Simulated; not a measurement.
# ZrS2: scans of the energy surface

The task, for ZrS2: measure how stiffly every S atom is held and compute energies and forces of randomly disturbed cells.

Computed with an electronic-structure code (DFT PBE, scalar-relativistic, plane waves, PAW, unless a step's input says otherwise).

### Step 1. Starting point

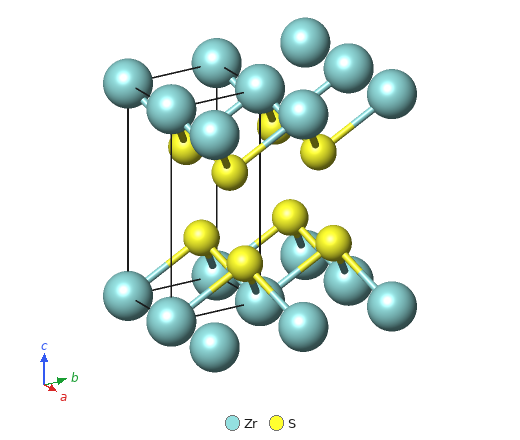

The starting structure, seen slightly off an axis (zirconium light teal, sulfur yellow). 2×2×1 cells are drawn. Atoms on the faces are drawn again on the opposite ones.

As a file:

```cif
data_structure
_symmetry_space_group_name_H-M 'P-3m1'
_symmetry_Int_Tables_number 164
_cell_length_a 3.6300
_cell_length_b 3.6300
_cell_length_c 5.8500
_cell_angle_alpha 90.000
_cell_angle_beta 90.000
_cell_angle_gamma 120.000
_cell_volume 66.76
loop_
_atom_site_label
_atom_site_type_symbol
_atom_site_symmetry_multiplicity
_atom_site_Wyckoff_symbol
_atom_site_fract_x
_atom_site_fract_y
_atom_site_fract_z
_atom_site_occupancy
Zr1 Zr 1 a 0.00000 0.00000 0.00000 1
S1 S 2 d 0.33333 0.66667 0.24920 1
```

The cell is taken as given, not relaxed at this level.

### Step 2. Zero of energy

The reference gives a free energy of -5992.5984 eV, pressure 3.00 GPa, largest force 0.094 eV/Å and gap on the mesh 0.80 eV. It was computed beforehand with the settings of the runs below.

### Step 3. The scan: shifting one sublattice

Every S atom is moved by x along the Cartesian unit vector (0.000, 1.000, 0.000); the cell and all other atoms stay fixed. Forces below are components along that vector, summed over the moved atoms.

### Step 4. At x = -0.100 Å

input.yaml reads:

```yaml
crystal:
  lattice:
    - [3.6299990406, 0.0, 0.0]
    - [-1.8149995203, 3.1436713848, 0.0]
    - [0.0, 0.0, 5.85]
  atoms:
    - { symbol: Zr, position: [0.0, 0.0, 0.0] }
    - { symbol: S, position: [0.317428363, 0.6348567261, 0.2492] }
    - { symbol: S, position: [0.6507616964, 0.3015233927, 0.7508] }
basis:
  ecutwfc: 420
kpoints:
  mp_grid: { grid: [12, 12, 6] }
hamiltonian:
  xc: pbe
scf:
  occupations: { method: gaussian, width: 0.05 }
output:
  forces: true
  stress: true
  eigenvalues: true
```

On the command line:

```console
dft run input.yaml --threads 1 --pin off --max-ram 2560MiB --backend cpu --events-out ev --progress --plain --runs-dir out
```

The log of the run, shortened:

```text
Warning: RAYON_NUM_THREADS=1 ignored (pool sized by the plan → 1); use --threads N
[...]
Pseudopotentials: kind: paw
Pseudopotential: Zr, paw, valence charge 12, recommended cutoff 420 eV (normal), Zr.paw
Pseudopotential: S, paw, valence charge 6, recommended cutoff 420 eV (normal), S.paw
Functional definition: PBE
[...]
Crystal: 3 atoms, lattice volume = 66.757 Å³
Basis set: ecut = 420 eV, 1303 PW (Γ), exchange–correlation on 50×50×80 points (8 copies of the dense FFT grid, shifted against one another)
Bands: 16, of which v1, the nominal top of the filled ones, is band 12 counted from 1 (11 counted from 0)
Symmetry: 2 space group operations
Space group: Cm (ITA 8), of the structure as read, at distance tolerance 4.1e-5 Å
k-points: 242 of 864 (time reversal used)
[...]
SCF iter   1: F=—  HF=-5992.580248 eV  |F-HF|=—  |Δ(HF+E_count)|=         —  Δρ=1.38e-3  dr2=1.55e-3  ethr=1.77e-3  ⟨swp⟩=5.5  Hψ=21546  notcnv=0
[...]
SCF iter   6: F=-5992.579675 eV  HF=-5992.579675 eV  |F-HF|=6.09e-9  |Δ(HF+E_count)|=   1.05e-7  Δρ=3.75e-6  dr2=1.98e-8  ethr=4.17e-10  ⟨swp⟩=4.0  Hψ=12904  notcnv=0
[...]
SCF converged after 6 iterations
Free energy (F): -5992.579675 eV
[...]
E sigma→0 (E₀):  -5992.579675 eV
Fermi energy:    7.792613 eV
[...]
--- Forces (eV/Å), atoms counted from 1 ---
  atom   1  Zr     0.00000000    -0.39272242    -0.01625358
  atom   2  S      0.00000000     0.24776178     0.16772199
  atom   3  S      0.00000000     0.14496445    -0.15147053
[...]
--- Stress (GPa, compression-positive) ---
        3.346002       0.000000       0.000000
        0.000000       3.578272       0.374475
        0.000000       0.374475       3.116397
  P = ⅓ Tr σ = 3.3469 GPa (33.469 kbar)
--- Band table (eV; the first three rows and the last of 242) ---
  k-point 0: bands = ["-41.5583", "-19.6442", "-19.4800", "-19.4785", "-5.4692", "-3.9343", "2.7840", "4.5485", "4.5558", "7.1676", "7.1735", "7.3470", "9.0218", "9.0369", "9.6491", "12.1446"]
[...]
```

Run time: 30 s. Hardware: 1 thread of Intel Xeon Platinum 8259CL at 2.50GHz (Skylake/Cascade Lake), shared host; peak memory 0.61 GiB.

### Step 5. At x = 0.075 Å

input.yaml, as its differences from that of step 4:

```diff
@@ -7,4 +7,4 @@
     - { symbol: Zr, position: [0.0, 0.0, 0.0] }
-    - { symbol: S, position: [0.317428363, 0.6348567261, 0.2492] }
-    - { symbol: S, position: [0.6507616964, 0.3015233927, 0.7508] }
+    - { symbol: S, position: [0.3452620611, 0.6905241221, 0.2492] }
+    - { symbol: S, position: [0.6785953944, 0.3571907888, 0.7508] }
 basis:
```

On the command line:

```console
dft run input.yaml --threads 1 --pin off --max-ram 2560MiB --backend cpu --events-out ev --progress --plain --runs-dir out
```

The log of the run, shortened:

```text
Warning: RAYON_NUM_THREADS=1 ignored (pool sized by the plan → 1); use --threads N
[...]
[... 4 set-up lines as earlier in the session ...]
[...]
Crystal: 3 atoms, lattice volume = 66.757 Å³
Basis set: ecut = 420 eV, 1303 PW (Γ), exchange–correlation on 50×50×80 points (8 copies of the dense FFT grid, shifted against one another)
Bands: 16, of which v1, the nominal top of the filled ones, is band 12 counted from 1 (11 counted from 0)
[... 2 set-up lines as earlier in the session ...]
k-points: 242 of 864 (time reversal used)
[...]
SCF iter   1: F=—  HF=-5992.588697 eV  |F-HF|=—  |Δ(HF+E_count)|=         —  Δρ=1.37e-3  dr2=1.65e-3  ethr=1.77e-3  ⟨swp⟩=5.5  Hψ=21547  notcnv=0
[...]
SCF iter   6: F=-5992.588095 eV  HF=-5992.588095 eV  |F-HF|=7.73e-9  |Δ(HF+E_count)|=   1.16e-7  Δρ=4.06e-6  dr2=2.35e-8  ethr=4.17e-10  ⟨swp⟩=4.1  Hψ=13563  notcnv=0
[...]
SCF converged after 6 iterations
Free energy (F): -5992.588095 eV
[...]
E sigma→0 (E₀):  -5992.588095 eV
Fermi energy:    7.786382 eV
[...]
--- Forces (eV/Å), atoms counted from 1 ---
  atom   1  Zr     0.00000000     0.28276304     0.00688808
  atom   2  S      0.00000000    -0.11258129     0.12749986
  atom   3  S      0.00000000    -0.17018485    -0.13440267
[...]
--- Stress (GPa, compression-positive) ---
        3.275327       0.000000       0.000000
        0.000000       3.405488       0.210095
        0.000000       0.210095       2.909931
  P = ⅓ Tr σ = 3.1969 GPa (31.969 kbar)
--- Band table (eV; the first three rows and the last of 242) ---
  k-point 0: bands = ["-41.5692", "-19.6527", "-19.4881", "-19.4873", "-5.4694", "-3.9319", "2.7841", "4.5439", "4.5481", "7.2080", "7.2115", "7.3544", "8.9790", "8.9885", "9.6395", "12.1810"]
[...]
```

It took 22 s on 1 thread of Intel Xeon Platinum 8259CL at 2.50GHz (Skylake/Cascade Lake), shared host; peak memory 0.6 GiB.

### Step 6. Point x = -0.050 Å

input.yaml, as its differences from that of step 5:

```diff
@@ -7,4 +7,4 @@
     - { symbol: Zr, position: [0.0, 0.0, 0.0] }
-    - { symbol: S, position: [0.3452620611, 0.6905241221, 0.2492] }
-    - { symbol: S, position: [0.6785953944, 0.3571907888, 0.7508] }
+    - { symbol: S, position: [0.3253808482, 0.6507616964, 0.2492] }
+    - { symbol: S, position: [0.6587141815, 0.317428363, 0.7508] }
 basis:
```

On the command line:

```console
dft run input.yaml --threads 1 --pin off --max-ram 2560MiB --backend cpu --events-out ev --progress --plain --runs-dir out
```

The log of the run, shortened:

```text
[...]
SCF converged after 6 iterations
Free energy (F): -5992.593895 eV
[...]
E sigma→0 (E₀):  -5992.593895 eV
Fermi energy:    7.781794 eV
[...]
--- Forces (eV/Å), atoms counted from 1 ---
  atom   1  Zr     0.00000000    -0.18273127    -0.00204897
  atom   2  S      0.00000000     0.10413119     0.11149221
  atom   3  S      0.00000000     0.07860177    -0.10944006
[...]
--- Stress (GPa, compression-positive) ---
        3.224970       0.000000       0.000000
        0.000000       3.282657       0.093199
        0.000000       0.093199       2.762399
  P = ⅓ Tr σ = 3.0900 GPa (30.900 kbar)
--- Band table (eV; the first three rows and the last of 242) ---
  k-point 0: bands = ["-41.5771", "-19.6589", "-19.4941", "-19.4937", "-5.4695", "-3.9301", "2.7841", "4.5407", "4.5425", "7.2383", "7.2399", "7.3600", "8.9472", "8.9517", "9.6328", "12.2096"]
[...]
```

It took 23 s on 1 thread of Intel Xeon Platinum 8259CL at 2.50GHz (Skylake/Cascade Lake), shared host; peak memory 0.61 GiB.

### Step 7. At x = 0.025 Å

input.yaml, as its differences from that of step 6:

```diff
@@ -7,4 +7,4 @@
     - { symbol: Zr, position: [0.0, 0.0, 0.0] }
-    - { symbol: S, position: [0.3253808482, 0.6507616964, 0.2492] }
-    - { symbol: S, position: [0.6587141815, 0.317428363, 0.7508] }
+    - { symbol: S, position: [0.3373095759, 0.6746191518, 0.2492] }
+    - { symbol: S, position: [0.6706429092, 0.3412858185, 0.7508] }
 basis:
```

On the command line:

```console
dft run input.yaml --threads 1 --pin off --max-ram 2560MiB --backend cpu --events-out ev --progress --plain --runs-dir out
```

The log of the run, shortened:

```text
Warning: RAYON_NUM_THREADS=1 ignored (pool sized by the plan → 1); use --threads N
[...]
[... 4 set-up lines as earlier in the session ...]
[...]
Crystal: 3 atoms, lattice volume = 66.757 Å³
Basis set: ecut = 420 eV, 1303 PW (Γ), exchange–correlation on 50×50×80 points (8 copies of the dense FFT grid, shifted against one another)
Bands: 16, of which v1, the nominal top of the filled ones, is band 12 counted from 1 (11 counted from 0)
[... 2 set-up lines as earlier in the session ...]
k-points: 242 of 864 (time reversal used)
[...]
SCF iter   1: F=—  HF=-5992.597907 eV  |F-HF|=—  |Δ(HF+E_count)|=         —  Δρ=1.36e-3  dr2=1.77e-3  ethr=1.77e-3  ⟨swp⟩=5.5  Hψ=21540  notcnv=0
[...]
SCF iter   6: F=-5992.597288 eV  HF=-5992.597288 eV  |F-HF|=7.42e-9  |Δ(HF+E_count)|=   1.32e-7  Δρ=4.18e-6  dr2=2.53e-8  ethr=4.17e-10  ⟨swp⟩=4.3  Hψ=13878  notcnv=0
[...]
SCF converged after 6 iterations
Free energy (F): -5992.597288 eV
[...]
E sigma→0 (E₀):  -5992.597288 eV
Fermi energy:    7.778264 eV
[...]
--- Forces (eV/Å), atoms counted from 1 ---
  atom   1  Zr     0.00000000     0.08959533     0.00025577
  atom   2  S      0.00000000    -0.04161312     0.09803235
  atom   3  S      0.00000000    -0.04798327    -0.09829269
[...]
--- Stress (GPa, compression-positive) ---
        3.194826       0.000000       0.000000
        0.000000       3.209217       0.023270
        0.000000       0.023270       2.673845
  P = ⅓ Tr σ = 3.0260 GPa (30.260 kbar)
--- Band table (eV; the first three rows and the last of 242) ---
  k-point 0: bands = ["-41.5819", "-19.6627", "-19.4977", "-19.4976", "-5.4696", "-3.9290", "2.7841", "4.5387", "4.5392", "7.2571", "7.2574", "7.3636", "8.9275", "8.9287", "9.6288", "12.2279"]
[...]
```

It took 29 s on 1 thread of Intel Xeon Platinum 8259CL at 2.50GHz (Skylake/Cascade Lake), shared host; peak memory 0.62 GiB.

### Step 8. At x = 0.087 Å

input.yaml reads:

```yaml
crystal:
  lattice:
    - [3.6299990406, 0.0, 0.0]
    - [-1.8149995203, 3.1436713848, 0.0]
    - [0.0, 0.0, 5.85]
  atoms:
    - { symbol: Zr, position: [0.0, 0.0, 0.0] }
    - { symbol: S, position: [0.3472501823, 0.6945003647, 0.2492] }
    - { symbol: S, position: [0.6805835157, 0.3611670314, 0.7508] }
basis:
  ecutwfc: 420
kpoints:
  mp_grid: { grid: [12, 12, 6] }
hamiltonian:
  xc: pbe
scf:
  occupations: { method: gaussian, width: 0.05 }
output:
  forces: true
  stress: true
  eigenvalues: true
  write_density: true
  write_potential: true
  elf: true
  volumetric_format: npy
```

On the command line:

```console
dft run input.yaml --threads 1 --pin off --max-ram 2560MiB --backend cpu --events-out ev --progress --plain --runs-dir out
```

The log of the run, shortened:

```text
Warning: RAYON_NUM_THREADS=1 ignored (pool sized by the plan → 1); use --threads N
[...]
[... 4 set-up lines as earlier in the session ...]
[...]
Crystal: 3 atoms, lattice volume = 66.757 Å³
Basis set: ecut = 420 eV, 1303 PW (Γ), exchange–correlation on 50×50×80 points (8 copies of the dense FFT grid, shifted against one another)
Bands: 16, of which v1, the nominal top of the filled ones, is band 12 counted from 1 (11 counted from 0)
[... 2 set-up lines as earlier in the session ...]
k-points: 242 of 864 (time reversal used)
[...]
SCF iter   1: F=—  HF=-5992.584815 eV  |F-HF|=—  |Δ(HF+E_count)|=         —  Δρ=1.38e-3  dr2=1.60e-3  ethr=1.77e-3  ⟨swp⟩=5.5  Hψ=21552  notcnv=0
[...]
SCF iter   6: F=-5992.584228 eV  HF=-5992.584228 eV  |F-HF|=7.31e-9  |Δ(HF+E_count)|=   1.11e-7  Δρ=3.94e-6  dr2=2.21e-8  ethr=4.17e-10  ⟨swp⟩=9.0  Hψ=24370  notcnv=0
[...]
SCF converged after 6 iterations
Free energy (F): -5992.584228 eV
[...]
E sigma→0 (E₀):  -5992.584228 eV
Fermi energy:    7.789270 eV
[...]
--- Forces (eV/Å), atoms counted from 1 ---
  atom   1  Zr     0.00000000     0.33632705     0.01091491
  atom   2  S      0.00000000    -0.12889298     0.13879113
  atom   3  S      0.00000000    -0.20743783    -0.14971723
[...]
--- Stress (GPa, compression-positive) ---
        3.308123       0.000000       0.000000
        0.000000       3.485599       0.286310
        0.000000       0.286310       3.005795
  P = ⅓ Tr σ = 3.2665 GPa (32.665 kbar)
--- Band table (eV; the first three rows and the last of 242) ---
  k-point 0: bands = ["-41.5641", "-19.6487", "-19.4843", "-19.4832", "-5.4693", "-3.9330", "2.7840", "4.5461", "4.5517", "7.1890", "7.1936", "7.3509", "8.9991", "9.0114", "9.6439", "12.1637"]
[...]
```

It took 32 s on 1 thread of Intel Xeon Platinum 8259CL at 2.50GHz (Skylake/Cascade Lake), shared host; peak memory 0.6 GiB.

The maps below are laid out on this run's own conventional cell (a, b, c = 6.287, 3.630, 5.850 Å).

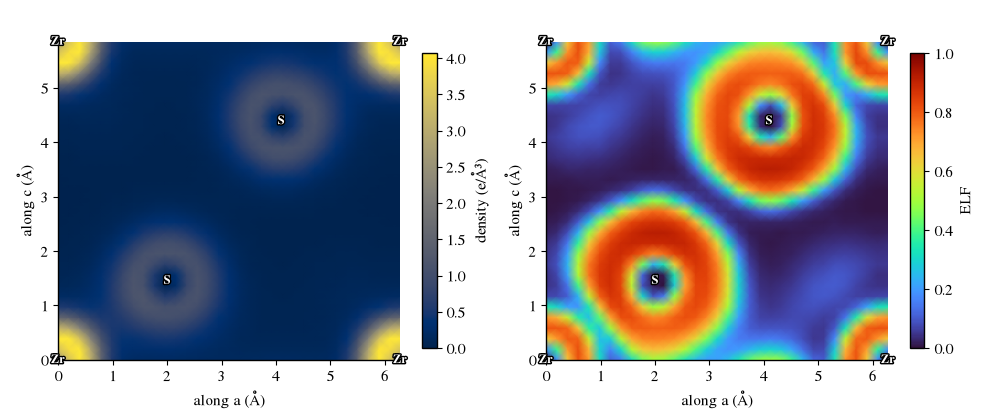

Density (left) and ELF (right) in a lattice plane of the grid's cell (edges 6.29 and 5.85 Å, at 0.000 of the third edge), which holds Zr and S. Only atoms in the plane are labelled. Both are smooth fields of the valence electrons: close to the nuclei they are not physical.

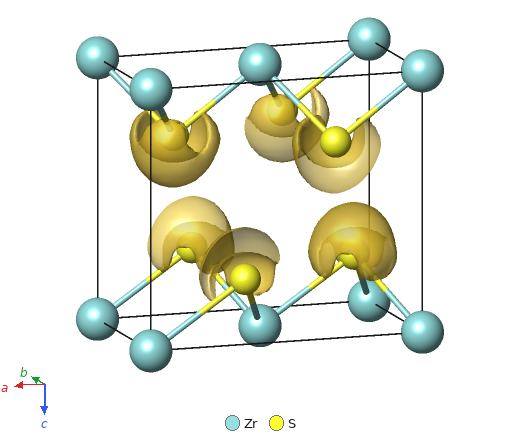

Surface of ELF = 0.85, drawn in one cell.

Outside the cores ELF peaks at 0.92 beside S, off the lines to its neighbours, 0.9 Å from S.

### Step 9. At x = 0.062 Å

input.yaml reads:

```yaml
crystal:
  lattice:
    - [3.6299990406, 0.0, 0.0]
    - [-1.8149995203, 3.1436713848, 0.0]
    - [0.0, 0.0, 5.85]
  atoms:
    - { symbol: Zr, position: [0.0, 0.0, 0.0] }
    - { symbol: S, position: [0.3432739398, 0.6865478795, 0.2492] }
    - { symbol: S, position: [0.6766072731, 0.3532145462, 0.7508] }
basis:
  ecutwfc: 420
kpoints:
  mp_grid: { grid: [12, 12, 6] }
hamiltonian:
  xc: pbe
scf:
  occupations: { method: gaussian, width: 0.05 }
output:
  forces: true
  stress: true
  eigenvalues: true
```

On the command line:

```console
dft run input.yaml --threads 1 --pin off --max-ram 2560MiB --backend cpu --events-out ev --progress --plain --runs-dir out
```

The log of the run, shortened:

```text
[...]
SCF converged after 6 iterations
Free energy (F): -5992.591307 eV
[...]
E sigma→0 (E₀):  -5992.591307 eV
Fermi energy:    7.783919 eV
[...]
--- Forces (eV/Å), atoms counted from 1 ---
  atom   1  Zr     0.00000000     0.23168712     0.00399344
  atom   2  S      0.00000000    -0.09587416     0.11768433
  atom   3  S      0.00000000    -0.13581537    -0.12169033
[...]
--- Stress (GPa, compression-positive) ---
        3.247613       0.000000       0.000000
        0.000000       3.337865       0.145748
        0.000000       0.145748       2.828795
  P = ⅓ Tr σ = 3.1381 GPa (31.381 kbar)
--- Band table (eV; the first three rows and the last of 242) ---
  k-point 0: bands = ["-41.5735", "-19.6561", "-19.4914", "-19.4908", "-5.4695", "-3.9309", "2.7841", "4.5421", "4.5450", "7.2246", "7.2270", "7.3574", "8.9616", "8.9685", "9.6358", "12.1964"]
[...]
```

It took 26 s on 1 thread of Intel Xeon Platinum 8259CL at 2.50GHz (Skylake/Cascade Lake), shared host; peak memory 0.61 GiB.

### Step 10. x = 0.037 Å

input.yaml reads:

```yaml
crystal:
  lattice:
    - [3.6299990406, 0.0, 0.0]
    - [-1.8149995203, 3.1436713848, 0.0]
    - [0.0, 0.0, 5.85]
  atoms:
    - { symbol: Zr, position: [0.0, 0.0, 0.0] }
    - { symbol: S, position: [0.3392976972, 0.6785953944, 0.2492] }
    - { symbol: S, position: [0.6726310305, 0.3452620611, 0.7508] }
basis:
  ecutwfc: 420
kpoints:
  mp_grid: { grid: [12, 12, 6] }
hamiltonian:
  xc: pbe
scf:
  occupations: { method: gaussian, width: 0.05 }
output:
  forces: true
  stress: true
  eigenvalues: true
  write_density: true
  write_potential: true
  elf: true
  volumetric_format: npy
```

On the command line:

```console
dft run input.yaml --threads 1 --pin off --max-ram 2560MiB --backend cpu --events-out ev --progress --plain --runs-dir out
```

The log of the run, shortened:

```text
[...]
SCF converged after 6 iterations
Free energy (F): -5992.595882 eV
[...]
E sigma→0 (E₀):  -5992.595882 eV
Fermi energy:    7.779892 eV
[...]
--- Forces (eV/Å), atoms counted from 1 ---
  atom   1  Zr     0.00000000     0.13550474     0.00086518
  atom   2  S      0.00000000    -0.06058045     0.10285510
  atom   3  S      0.00000000    -0.07492570    -0.10372385
[...]
--- Stress (GPa, compression-positive) ---
        3.207380       0.000000       0.000000
        0.000000       3.239793       0.052388
        0.000000       0.052388       2.710741
  P = ⅓ Tr σ = 3.0526 GPa (30.526 kbar)
--- Band table (eV; the first three rows and the last of 242) ---
  k-point 0: bands = ["-41.5799", "-19.6611", "-19.4962", "-19.4960", "-5.4696", "-3.9294", "2.7841", "4.5395", "4.5405", "7.2492", "7.2501", "7.3621", "8.9358", "8.9384", "9.6304", "12.2201"]
[...]
```

Run time: 36 s. Hardware: 1 thread of Intel Xeon Platinum 8259CL at 2.50GHz (Skylake/Cascade Lake), shared host; peak memory 0.59 GiB.

The maps below are laid out on this run's own conventional cell (a, b, c = 6.287, 3.630, 5.850 Å).

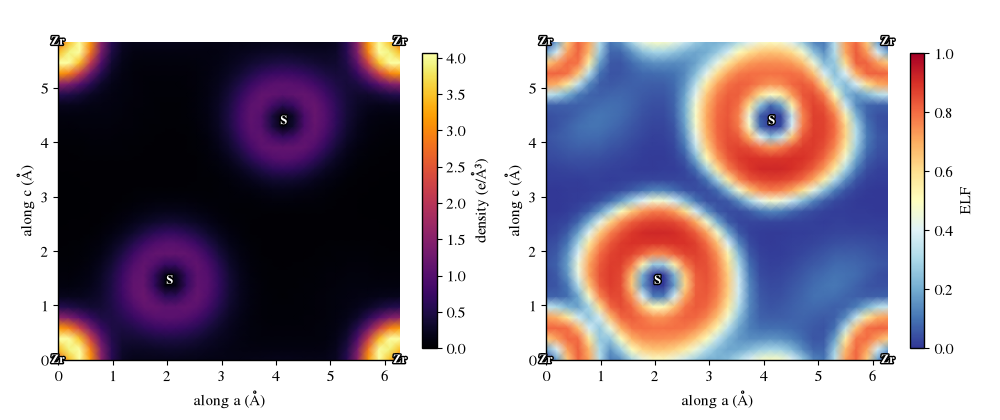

Density (left) and ELF (right) in a lattice plane of the grid's cell (edges 6.29 and 5.85 Å, at 0.000 of the third edge), which holds Zr and S. Only atoms in the plane are labelled. Both are smooth fields of the valence electrons: close to the nuclei they are not physical.

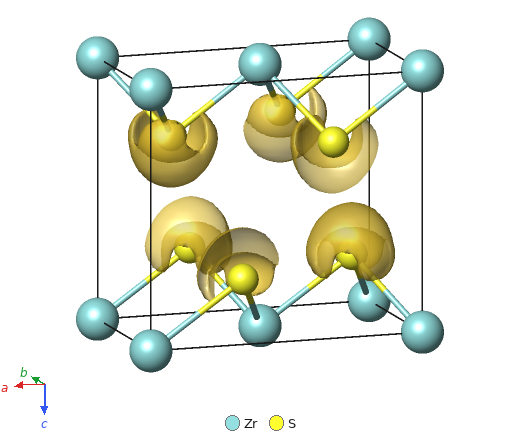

Surface of ELF = 0.85, drawn in one cell.

Maxima of ELF outside the ion cores: 0.92 beside S, off the lines to its neighbours, 0.9 Å from S.

### Step 11. x = 0.013 Å

input.yaml reads:

```yaml
crystal:
  lattice:
    - [3.6299990406, 0.0, 0.0]
    - [-1.8149995203, 3.1436713848, 0.0]
    - [0.0, 0.0, 5.85]
  atoms:
    - { symbol: Zr, position: [0.0, 0.0, 0.0] }
    - { symbol: S, position: [0.3353214546, 0.6706429092, 0.2492] }
    - { symbol: S, position: [0.668654788, 0.3373095759, 0.7508] }
basis:
  ecutwfc: 420
kpoints:
  mp_grid: { grid: [12, 12, 6] }
hamiltonian:
  xc: pbe
scf:
  occupations: { method: gaussian, width: 0.05 }
output:
  forces: true
  stress: true
  eigenvalues: true
```

On the command line:

```console
dft run input.yaml --threads 1 --pin off --max-ram 2560MiB --backend cpu --events-out ev --progress --plain --runs-dir out
```

The log of the run, shortened:

```text
[...]
SCF converged after 6 iterations
Free energy (F): -5992.598126 eV
[...]
E sigma→0 (E₀):  -5992.598126 eV
Fermi energy:    7.777153 eV
[...]
--- Forces (eV/Å), atoms counted from 1 ---
  atom   1  Zr     0.00000000     0.04457386     0.00003118
  atom   2  S      0.00000000    -0.02149197     0.09506629
  atom   3  S      0.00000000    -0.02308257    -0.09510163
[...]
--- Stress (GPa, compression-positive) ---
        3.187282       0.000000       0.000000
        0.000000       3.190871       0.005812
        0.000000       0.005812       2.651696
  P = ⅓ Tr σ = 3.0099 GPa (30.099 kbar)
--- Band table (eV; the first three rows and the last of 242) ---
  k-point 0: bands = ["-41.5832", "-19.6637", "-19.4986", "-19.4986", "-5.4696", "-3.9287", "2.7841", "4.5382", "4.5383", "7.2618", "7.2619", "7.3646", "8.9225", "8.9228", "9.6278", "12.2327"]
[...]
```

Wall time 27 s (1 thread of Intel Xeon Platinum 8259CL at 2.50GHz (Skylake/Cascade Lake), shared host); peak memory 0.61 GiB.

[end of part 1 of 2]
